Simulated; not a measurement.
# Counting the atoms in a cell of Hf

Hf in the cubic space group Im3̄m; a = 3.489 Å. This is the relaxed structure, by PBEsol.

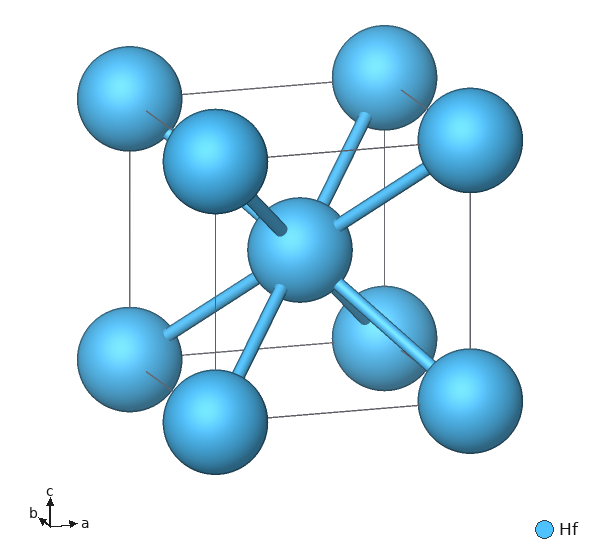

The picture shows more atoms than one cell owns: a corner is shared by eight cells, an edge by four and a face by two. That gives:

| element | place | drawn | share of each | atoms |
| --- | --- | --- | --- | --- |
| Hf | at a corner | 8 | 1/8 | 1 |
| Hf | inside | 1 | 1 | 1 |

So the cell holds 2 Hf.

Its volume is 42.48 Å³ and the atoms in it weigh 356.98 u, so the density is 356.98 × 1.6605 / 42.48 = 13.95 g/cm³.

Hf normally takes another structure (P6₃/mmc).

Cost of the run (cell relaxation, PBEsol, Hf, 1 atom, k-mesh 16×16×16, cutoff 420 eV): 3.9 s of wall time on 4 threads of Arm Neoverse V2, shared host.
